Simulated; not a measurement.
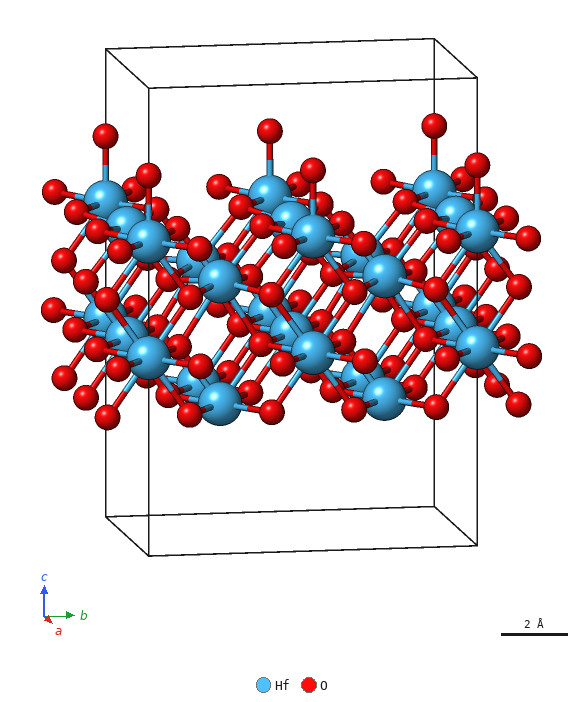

Figure 1. The input geometry (ball-and-stick view of the 1 × 2 repeat of the cell, with the vacuum cut short, seen slightly off an axis; bonded neighbours outside the cell are drawn too). An atom can appear more than once, as a periodic image.

Run report: Hf8O17, single-point calculation (part 1 of 3)

Hf8O17 (slab, 25 atoms in the cell), computed with DFT PBE+D3(BJ), scalar-relativistic, plane waves, PAW, spin-polarised.

The structure derives from an entry of the Crystallography Open Database. It belongs to a series of runs on one base structure; here: the whole at its places in the relaxed adsorbed structure. Figures and captions count atoms from 1; the log counts them from 0 in places.

## The program's output
```
Engine: dft, aarch64-unknown-linux-gnu
Pseudopotentials: kind: paw
Pseudopotential: Hf, paw, valence charge 26, recommended cutoff 420 eV (normal), Hf.paw
Pseudopotential: O, paw, valence charge 6, recommended cutoff 420 eV (normal), O.paw
Functional definition: PBE
  parameter kappa = 0.804
  parameter beta = 0.06672455060314922
  exchange = pbe_x(kappa = kappa, mu = beta*pi^2/3)
  correlation = pbe_c(beta = beta)
Crystal: 25 atoms, lattice volume = 850.904 Å³
Basis set: ecut = 420 eV, 16621 PW (Γ), exchange–correlation on 96×72×320 points (8 copies of the dense FFT grid, shifted against one another)
Bands: 187, of which v1, the nominal top of the filled ones, is band 155 counted from 1 (154 counted from 0)
Symmetry: 2 space group operations
k-points: 4 of 6
Non-local potential: Hf, projectors of the file, l = 0: 3, l = 1: 2, l = 2: 2, l = 3: 3
Non-local potential: O, projectors of the file, l = 0: 2, l = 1: 2, l = 2: 1
PAW form: soft (Blöchl's): semilocal exchange-correlation on the pseudo side does not see the compensation charge
PAW one-centre angular grid: Hf, 590 points (default); XC on 64 Gauss nodes
PAW one-centre angular grid: O, 110 points (default); XC on 64 Gauss nodes
Initial density: superposition of atomic densities (neutral atoms: chi_scale 0, normalization atom)
Starting moments: Σ|m| = 1.59 μB on 5 of 25 sites
Initial wavefunctions: pseudopotential atomic-orbital guess
Functional: x = pbe(κ = 0.804, μ = 0.2195149727645171), c = pbe(β = 0.06672455060314922)
SCF iter   1: F=—  HF=-135466.849202 eV  |F-HF|=—  |Δ(HF+E_count)|=         —  Δρ=5.53e-2 (↑5.33e-2 ↓5.53e-2)  dr2=1.17e2  dr2_m=2.52e-1  M=1.061 μB ∫|m|=1.177 μB  β_m=0.90  ethr=3.10e-3  p=0.000 e·Å  D=1.58e-6 V/Å  ΔV_dip=-0.00 eV  dr2_dipole=5.79e-3  V_vac-E_F(+/−)=7.72/7.72 eV  ⟨swp⟩=5.5  Hψ=5477  notcnv=0  defer=40
Mixer restart at iter 1: flushing history
efield: sawtooth ramp at fractional position 0.9805 (placed from the atoms, in the widest stretch of the axis that holds none; the zero of the levels goes with the place), width 0.0400; the density the first Hamiltonian is built on has a dipole p = 0.000 e·Å; the dipole correction subtracts the counter field D = 1.58e-6 V/Å, which shifts the + side's vacuum level by -0.00 eV against the − side's; the planar-averaged density in the ramp window peaks in size at 4.2e-6 e/Å³
preconditioner: auto → LDOS  [metal: Δε(μ)=0.007 eV  Ē_g=17.604 eV  σ=0.050 eV  W_gap=0.08  n_scr=178 (ndim 8)  ℏωp=21.8 eV  f_vac=0.617  D(μ)=16.63/eV (n_scr^D=106)]
spin=Collinear: LDOS preconditioning applied to the charge; magnetization (m = ρ↑ − ρ↓) channel mixes plain (no charge-response kernel on spin).
SCF iter   2: F=—  HF=-135446.870857 eV  |F-HF|=—  |Δ(HF+E_count)|=    2.00e1  Δρ=1.85e-2 (↑1.64e-2 ↓1.85e-2)  dr2=9.76e0  dr2_m=1.02e-1  M=0.958 μB ∫|m|=1.419 μB  β_m=0.33  ethr=3.10e-3  p=-0.491 e·Å  D=-1.04e-1 V/Å  ΔV_dip=2.44 eV  dr2_dipole=9.85e-2  V_vac-E_F(+/−)=7.45/5.01 eV  ⟨swp⟩=4.0  Hψ=3609  notcnv=0  defer=191
density mixer auto → msr1: a metal under ldos (density of states about μ 0.37 of a free-electron gas's, 178 screened modes)
SCF iter   3: F=—  HF=-135449.737143 eV  |F-HF|=—  |Δ(HF+E_count)|=         —  Δρ=1.33e-2 (↑1.22e-2 ↓1.33e-2)  dr2=5.32e0  dr2_m=5.28e-2  M=1.003 μB ∫|m|=1.147 μB  β_m=0.33  ethr=3.10e-3  p=-0.514 e·Å  D=-1.09e-1 V/Å  ΔV_dip=2.55 eV  dr2_dipole=9.87e-1  V_vac-E_F(+/−)=6.83/4.28 eV  ⟨swp⟩=3.0  Hψ=2757  notcnv=0  defer=210
Mixer restart at iter 3: flushing history
SCF iter   4: F=—  HF=-135450.862522 eV  |F-HF|=—  |Δ(HF+E_count)|=    1.13e0  Δρ=9.18e-3 (↑8.41e-3 ↓9.18e-3)  dr2=2.90e0  dr2_m=2.66e-2  M=1.032 μB ∫|m|=1.159 μB  β_m=0.63  ethr=1.72e-3  p=-0.573 e·Å  D=-1.22e-1 V/Å  ΔV_dip=2.85 eV  dr2_dipole=6.63e-1  V_vac-E_F(+/−)=6.94/4.09 eV  ⟨swp⟩=2.5  Hψ=1783  notcnv=0  defer=199
SCF iter   5: F=—  HF=-135451.458082 eV  |F-HF|=—  |Δ(HF+E_count)|=   5.96e-1  Δρ=2.64e-3 (↑2.64e-3 ↓2.62e-3)  dr2=6.99e-2  dr2_m=3.14e-2  M=1.132 μB ∫|m|=1.422 μB  β_m=0.61  ethr=9.36e-4  p=-0.778 e·Å  D=-1.65e-1 V/Å  ΔV_dip=3.87 eV  dr2_dipole=9.50e-4  V_vac-E_F(+/−)=7.55/3.68 eV  ⟨swp⟩=4.1  Hψ=2350  notcnv=0  defer=201
SCF iter   6: F=—  HF=-135451.490975 eV  |F-HF|=—  |Δ(HF+E_count)|=   3.29e-2  Δρ=1.80e-3 (↑1.77e-3 ↓1.80e-3)  dr2=1.64e-2  dr2_m=1.81e-2  M=1.126 μB ∫|m|=1.513 μB  β_m=0.71  ethr=2.26e-5  p=-0.750 e·Å  D=-1.60e-1 V/Å  ΔV_dip=3.73 eV  dr2_dipole=2.51e-4  V_vac-E_F(+/−)=7.52/3.79 eV  ⟨swp⟩=2.1  Hψ=2801  notcnv=0  defer=213
SCF iter   7: F=—  HF=-135451.510461 eV  |F-HF|=—  |Δ(HF+E_count)|=   1.95e-2  Δρ=1.11e-3 (↑1.11e-3 ↓1.08e-3)  dr2=2.19e-2  dr2_m=6.30e-3  M=1.117 μB ∫|m|=1.580 μB  β_m=0.73  ethr=5.30e-6  p=-0.769 e·Å  D=-1.64e-1 V/Å  ΔV_dip=3.82 eV  dr2_dipole=4.23e-3  V_vac-E_F(+/−)=7.49/3.66 eV  ⟨swp⟩=3.0  Hψ=2857  notcnv=0  defer=213
SCF iter   8: F=—  HF=-135451.509042 eV  |F-HF|=—  |Δ(HF+E_count)|=   1.42e-3  Δρ=6.15e-4 (↑6.15e-4 ↓5.86e-4)  dr2=6.41e-3  dr2_m=1.40e-3  M=1.106 μB ∫|m|=1.605 μB  β_m=0.69  ethr=5.30e-6  p=-0.754 e·Å  D=-1.60e-1 V/Å  ΔV_dip=3.75 eV  dr2_dipole=2.95e-4  V_vac-E_F(+/−)=7.47/3.72 eV  ⟨swp⟩=2.1  Hψ=2488  notcnv=0  defer=213
SCF iter   9: F=—  HF=-135451.509299 eV  |F-HF|=—  |Δ(HF+E_count)|=   2.56e-4  Δρ=2.52e-4 (↑2.52e-4 ↓2.33e-4)  dr2=2.12e-3  dr2_m=2.13e-4  M=1.098 μB ∫|m|=1.621 μB  β_m=0.60  ethr=2.07e-6  p=-0.755 e·Å  D=-1.60e-1 V/Å  ΔV_dip=3.75 eV  dr2_dipole=4.47e-5  V_vac-E_F(+/−)=7.46/3.70 eV  ⟨swp⟩=2.2  Hψ=2752  notcnv=0  defer=213
SCF iter  10: F=—  HF=-135451.509200 eV  |F-HF|=—  |Δ(HF+E_count)|=   9.90e-5  Δρ=1.33e-4 (↑1.33e-4 ↓1.15e-4)  dr2=3.34e-4  dr2_m=8.44e-5  M=1.094 μB ∫|m|=1.631 μB  β_m=0.66  ethr=6.82e-7  p=-0.748 e·Å  D=-1.59e-1 V/Å  ΔV_dip=3.72 eV  dr2_dipole=8.80e-5  V_vac-E_F(+/−)=7.45/3.73 eV  ⟨swp⟩=2.5  Hψ=2608  notcnv=0  defer=213
SCF iter  11: F=—  HF=-135451.509280 eV  |F-HF|=—  |Δ(HF+E_count)|=   8.06e-5  Δρ=9.86e-5 (↑9.86e-5 ↓8.25e-5)  dr2=1.02e-4  dr2_m=5.55e-5  M=1.094 μB ∫|m|=1.641 μB  β_m=0.83  ethr=1.08e-7  p=-0.749 e·Å  D=-1.59e-1 V/Å  ΔV_dip=3.73 eV  dr2_dipole=2.06e-5  V_vac-E_F(+/−)=7.45/3.73 eV  ⟨swp⟩=2.0  Hψ=2280  notcnv=0  defer=213
SCF iter  12: F=—  HF=-135451.509369 eV  |F-HF|=—  |Δ(HF+E_count)|=   8.81e-5  Δρ=8.91e-5 (↑8.91e-5 ↓7.13e-5)  dr2=9.82e-5  dr2_m=3.37e-5  M=1.092 μB ∫|m|=1.652 μB  β_m=0.80  ethr=3.28e-8  p=-0.750 e·Å  D=-1.59e-1 V/Å  ΔV_dip=3.73 eV  dr2_dipole=1.66e-5  V_vac-E_F(+/−)=7.46/3.73 eV  ⟨swp⟩=2.4  Hψ=2647  notcnv=0  defer=213
SCF iter  13: F=—  HF=-135451.509382 eV  |F-HF|=—  |Δ(HF+E_count)|=   1.36e-5  Δρ=6.09e-5 (↑6.09e-5 ↓3.86e-5)  dr2=3.13e-5  dr2_m=1.56e-5  M=1.091 μB ∫|m|=1.662 μB  β_m=0.90  ethr=3.17e-8  p=-0.751 e·Å  D=-1.60e-1 V/Å  ΔV_dip=3.74 eV  dr2_dipole=3.60e-6  V_vac-E_F(+/−)=7.46/3.72 eV  ⟨swp⟩=2.2  Hψ=2626  notcnv=0  defer=213
SCF iter  14: F=—  HF=-135451.509398 eV  |F-HF|=—  |Δ(HF+E_count)|=   1.61e-5  Δρ=2.82e-5 (↑2.82e-5 ↓2.23e-5)  dr2=2.65e-5  dr2_m=1.28e-6  M=1.089 μB ∫|m|=1.674 μB  β_m=0.77  ethr=1.01e-8  p=-0.752 e·Å  D=-1.60e-1 V/Å  ΔV_dip=3.74 eV  dr2_dipole=1.98e-6  V_vac-E_F(+/−)=7.46/3.72 eV  ⟨swp⟩=3.0  Hψ=3210  notcnv=0  defer=213
SCF iter  15: F=—  HF=-135451.509395 eV  |F-HF|=—  |Δ(HF+E_count)|=   2.78e-6  Δρ=1.46e-5 (↑1.46e-5 ↓1.34e-5)  dr2=3.21e-6  dr2_m=9.33e-7  M=1.089 μB ∫|m|=1.677 μB  β_m=0.70  ethr=8.56e-9  p=-0.752 e·Å  D=-1.60e-1 V/Å  ΔV_dip=3.74 eV  dr2_dipole=6.91e-8  V_vac-E_F(+/−)=7.46/3.72 eV  ⟨swp⟩=2.5  Hψ=2695  notcnv=0  defer=213
SCF iter  16: F=—  HF=-135451.509402 eV  |F-HF|=—  |Δ(HF+E_count)|=   6.57e-6  Δρ=9.72e-6 (↑7.81e-6 ↓9.72e-6)  dr2=7.60e-7  dr2_m=4.18e-7  M=1.089 μB ∫|m|=1.676 μB  β_m=0.69  ethr=1.04e-9  p=-0.752 e·Å  D=-1.60e-1 V/Å  ΔV_dip=3.74 eV  dr2_dipole=2.71e-8  V_vac-E_F(+/−)=7.46/3.72 eV  ⟨swp⟩=2.8  Hψ=2772  notcnv=0  defer=213
SCF iter  17: F=—  HF=-135451.509404 eV  |F-HF|=—  |Δ(HF+E_count)|=   2.03e-6  Δρ=5.43e-6 (↑3.88e-6 ↓5.43e-6)  dr2=1.40e-7  dr2_m=1.46e-7  M=1.089 μB ∫|m|=1.676 μB  β_m=0.76  ethr=2.45e-10  p=-0.752 e·Å  D=-1.60e-1 V/Å  ΔV_dip=3.74 eV  dr2_dipole=6.10e-11  V_vac-E_F(+/−)=7.46/3.72 eV  ⟨swp⟩=2.9  Hψ=3030  notcnv=0  defer=213
SCF iter  18: F=—  HF=-135451.509405 eV  |F-HF|=—  |Δ(HF+E_count)|=   5.22e-7  Δρ=2.31e-6 (↑2.28e-6 ↓2.31e-6)  dr2=2.07e-7  dr2_m=2.11e-8  M=1.089 μB ∫|m|=1.677 μB  β_m=0.66  ethr=4.51e-11  p=-0.752 e·Å  D=-1.60e-1 V/Å  ΔV_dip=3.74 eV  dr2_dipole=2.91e-8  V_vac-E_F(+/−)=7.46/3.72 eV  ⟨swp⟩=3.0  Hψ=3222  notcnv=0  defer=213
SCF iter  19: F=—  HF=-135451.509404 eV  |F-HF|=—  |Δ(HF+E_count)|=   9.29e-8  Δρ=2.34e-6 (↑8.69e-7 ↓2.34e-6)  dr2=1.08e-7  dr2_m=1.40e-8  M=1.089 μB ∫|m|=1.677 μB  β_m=0.83  ethr=4.51e-11  p=-0.752 e·Å  D=-1.60e-1 V/Å  ΔV_dip=3.74 eV  dr2_dipole=2.70e-8  V_vac-E_F(+/−)=7.46/3.72 eV  ⟨swp⟩=2.0  Hψ=2735  notcnv=0  defer=213
SCF iter  20: F=—  HF=-135451.509405 eV  |F-HF|=—  |Δ(HF+E_count)|=   1.95e-7  Δρ=1.29e-6 (↑1.29e-6 ↓8.52e-7)  dr2=1.64e-8  dr2_m=6.09e-9  M=1.089 μB ∫|m|=1.677 μB  β_m=0.89  ethr=3.23e-11  p=-0.752 e·Å  D=-1.60e-1 V/Å  ΔV_dip=3.74 eV  dr2_dipole=8.15e-11  V_vac-E_F(+/−)=7.46/3.72 eV  ⟨swp⟩=17.4  Hψ=8485  notcnv=0
SCF iter  21: F=-135451.509405 eV  HF=-135451.509405 eV  |F-HF|=2.32e-8  |Δ(HF+E_count)|=  9.31e-10  Δρ=6.84e-7 (↑6.84e-7 ↓6.75e-7)  dr2=8.35e-9  dr2_m=1.91e-9  M=1.089 μB ∫|m|=1.677 μB  ethr=5.30e-12  p=-0.752 e·Å  D=-1.60e-1 V/Å  ΔV_dip=3.74 eV  dr2_dipole=1.43e-10  V_vac-E_F(+/−)=7.46/3.72 eV  ⟨swp⟩=5.6  Hψ=4622  notcnv=0
SCF 1 converged in 21 iterations: F = -135451.509405 eV  dr2 = 8.35e-9
  greatest PAW one-centre occupation: 0.999 electrons in one spin orbital (limit 2), on the Hf atom at site 6 (counted from 0), in its partial waves of l = 3
```

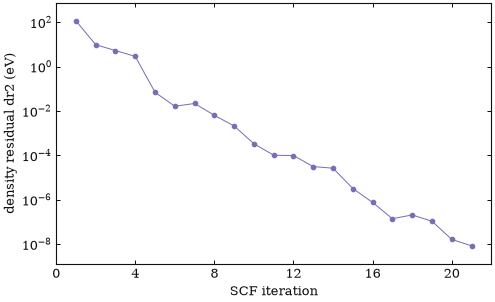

Figure 2. Convergence of the self-consistent field: density residual dr2 against the SCF iteration. The residual falls almost steadily, with no more than small rises.

```
SCF converged after 21 iterations
Magnetization: 1.0895 μB (155.5447 up, 154.4553 down)
Absolute magnetization: 1.6844 μB (∫|ρ↑−ρ↓|, with the PAW one-centre terms)
Spin contamination: 0.2501 ħ² per cell (⟨S²⟩ above its minimum at these occupations)
Per-site moments (μB) at R_I (Å): [(9.072992417595295e-5, 0.9061071417925742), (9.333592486683274e-5, 0.9061071417925741), (-0.025258472837959175, 0.9061071417925741), (0.021113542024884812, 0.9061071417925742), (-0.025258472837959137, 0.9061071417925741), (0.021113542024884798, 0.9061071417925742), (0.00034677713134734266, 0.9017426498423022), (-0.000444483191888732, 0.9061071417925742), (0.001425074081291773, 0.9061071417925741), (0.0019429648551957037, 0.9061071417925742), (0.0014250740812916942, 0.9061071417925741), (0.0019429648551956848, 0.9061071417925742), (0.003172326138542007, 0.8667541179790641), (-0.0013290474711297809, 0.8671472487191799), (-0.0009351218399807321, 0.8933852516069165), (0.004139885542296461, 0.8459177015464544), (-0.0009351218399806832, 0.8933852516069165), (0.0041398855422965005, 0.8459177015464544), (-0.0064088074684940585, 0.8353170724054186), (0.0006014891109299038, 0.8459177015464544), (0.10492465336739346, 0.8671472487191799), (-0.08265100869843499, 0.8667541179790641), (0.10492465336739329, 0.8671472487191799), (-0.08265100869843538, 0.8667541179790641), (0.8713933163736415, 0.8353170724054186)]
Free energy (F): -135451.509405 eV
Harris-Foulkes:  -135451.509405 eV  (|F-HF|=2.32e-8)
Internal energy: -135451.500145 eV  (E = F + TS)
E sigma→0 (E₀):  -135451.504775 eV
Entropy (-TS):   -0.009260 eV (-0.370 meV/atom)
Fermi energy:    1.097076 eV
Dipole field:    D = -0.159923 V/Å  (p = -0.752020 e·Å, saw-weighted, corrected)
Work function:   Φ+ = 7.4585 eV   Φ− = 3.7194 eV
Levels:          The Fermi level and band energies are counted from a zero that moves with the ramp; work functions are not
--- Per-component energies (eV) ---
  E_band       = -4231.909077
  E_kinetic    = 6313.995598
  E_local      = -489461.997730  (includes V_loc(G=0)·N_el)
  E_nonlocal   = -9131.048245
  E_hartree    = 240497.130734
  E_xc         = -3643.309614
  E_vxc        = -3715.189773  (∫ρ·V_xc dr)
  E_paw        = -58093.976747  (= ΣΔE_a)
  E_vpaw       = 10812.613935  (= ΣTr[D̂ρ^β])
  E_aug_tail   = 0.041701  (compensation charges beyond the density's cutoff)
  E_efield     = 0.060133  (sawtooth field / dipole correction)
  E_vefield    = -44.573025  (∫n·V_field dr)
  E_ewald      = 178071.560132
  E_disp       = -3.956106  (pairwise vdW)
  E_smearing   = -0.009260  (= −TS)
  E_closure    = 0.000000  (closes the sum)
  Σ components = -135451.509405   (vs F -135451.509405, Δ=0.00e0)
--- Forces (eV/Å), atoms counted from 1 ---
  atom   1  Hf     0.02453328     0.00000000     5.02242210
  atom   2  Hf    -0.02270452     0.00000000     5.02217795
  atom   3  O     -0.00083895    -1.04691906    -1.39339187
  atom   4  O     -0.00083287    -1.00447509    -1.34593835
  atom   5  O     -0.00083895     1.04691906    -1.39339187
  atom   6  O     -0.00083287     1.00447509    -1.34593835
  atom   7  Hf    -0.00139754     0.00000000    -1.52384958
  atom   8  Hf     0.00216270     0.00000000    -0.94374223
  atom   9  O      0.09146449     0.47025360    -0.52440572
  atom  10  O     -0.08980790     0.46991397    -0.52647516
  atom  11  O      0.09146449    -0.47025360    -0.52440572
  atom  12  O     -0.08980790    -0.46991397    -0.52647516
  atom  13  Hf    -0.02000687     0.00000000    -0.07410331
  atom  14  Hf     0.03597800     0.00000000    -0.03236275
  atom  15  O     -0.01188905     0.00057021     0.01893130
  atom  16  O     -0.00795606     0.00341006     0.02528230
  atom  17  O     -0.01188905    -0.00057021     0.01893130
  atom  18  O     -0.00795606    -0.00341006     0.02528230
  atom  19  Hf     0.07134937     0.00000000     0.07163072
  atom  20  Hf    -0.00882655     0.00000000    -0.02504146
  atom  21  O     -0.01584977    -0.00475480    -0.00804122
  atom  22  O     -0.01052264    -0.00151351     0.01413379
  atom  23  O     -0.01584977     0.00475480    -0.00804122
  atom  24  O     -0.01052264     0.00151351     0.01413379
  atom  25  O      0.01137878     0.00000000    -0.03734964
  max |Σ_I F_I| component: 2.81e-5 eV/Å
--- Band table (eV; the first three rows and the last of 8) ---
  k-point 0 ↑: bands = ["-61.0718", "-61.0674", "-60.2490", "-60.2313", "-60.1889", "-60.1680", "-60.1630", "-59.7669", "-29.9162", "-29.9102", "-29.7117", "-29.6810", "-29.6490", "-29.4460", "-29.2956", "-29.1642", "-29.0696", "-29.0665", "-28.9931", "-28.9501", "-28.9356", "-28.8919", "-28.8860", "-28.8847", "-28.8450", "-28.8434", "-28.8254", "-28.7917", "-28.7555", "-28.5223", "-28.4884", "-28.4435", "-17.6243", "-16.7526", "-16.5142", "-16.4378", "-16.1191", "-16.0370", "-16.0363", "-16.0089",
      "-15.9231", "-15.6326", "-15.5759", "-15.5003", "-15.4888", "-15.4696", "-15.2907", "-15.0845", "-14.9792", "-11.0631", "-11.0601", "-11.0545", "-11.0473", "-11.0287", "-11.0060", "-10.9930", "-10.9877", "-10.9808", "-10.9803", "-10.9160", "-10.9089", "-10.9013", "-10.8448", "-10.1839", "-10.1719", "-10.1447", "-10.1218", "-10.1172", "-10.1167", "-10.1166", "-10.1092", "-10.1047", "-10.1046", "-10.1036", "-10.0870", "-10.0683", "-10.0673", "-10.0644", "-10.0580", "-10.0576",
      "-10.0552", "-10.0535", "-10.0523", "-10.0522", "-10.0511", "-10.0495", "-10.0454", "-10.0393", "-10.0316", "-10.0303", "-10.0282", "-10.0264", "-10.0248", "-10.0201", "-10.0181", "-10.0180", "-10.0120", "-9.9254", "-9.6745", "-9.6682", "-9.6559", "-9.6427", "-9.6195", "-9.6033", "-9.5959", "-5.2383", "-5.0948", "-4.9510", "-4.4111", "-4.2611", "-3.8899", "-3.8550", "-3.7886", "-3.7167", "-3.6803", "-3.4223", "-3.3894", "-3.2591", "-3.0824", "-2.8809",
      "-2.8405", "-2.5837", "-2.4765", "-2.4324", "-2.2499", "-2.0713", "-2.0031", "-1.8758", "-1.8163", "-1.7652", "-1.6109", "-1.5982", "-1.4730", "-1.1914", "-1.1694", "-1.1588", "-0.9458", "-0.8805", "-0.8689", "-0.7673", "-0.5743", "-0.5440", "-0.5302", "-0.4577", "-0.2489", "-0.2287", "-0.1896", "-0.0655", "0.0006", "0.2801", "0.3244", "0.4504", "0.7169", "0.8254", "1.1338", "1.2029", "3.0439", "3.7855", "4.4129", "4.5894",
      "4.7556", "4.8075", "4.9319", "5.0822", "5.0852", "5.1737", "5.2711", "5.3809", "5.4030", "5.5030", "5.6026", "5.8245", "5.8485", "5.9660", "6.0856", "6.2149", "6.3858", "6.7738", "6.8265", "7.1865", "7.2169", "7.5058", "7.7229", "7.7273", "7.7736", "7.9124", "7.9552"]
```

Time and hardware: the PBE+D3(BJ) single point behind this (25 atoms in its input) took 88 s on 8 threads of Arm Neoverse V1, with a peak memory of 4.4 GiB. The command was `dft run input.yaml --threads 8 --pin off --max-ram 20480MiB --backend cpu --events-out ev --progress --plain --runs-dir out`. The host was shared with other jobs. The program was a development build.
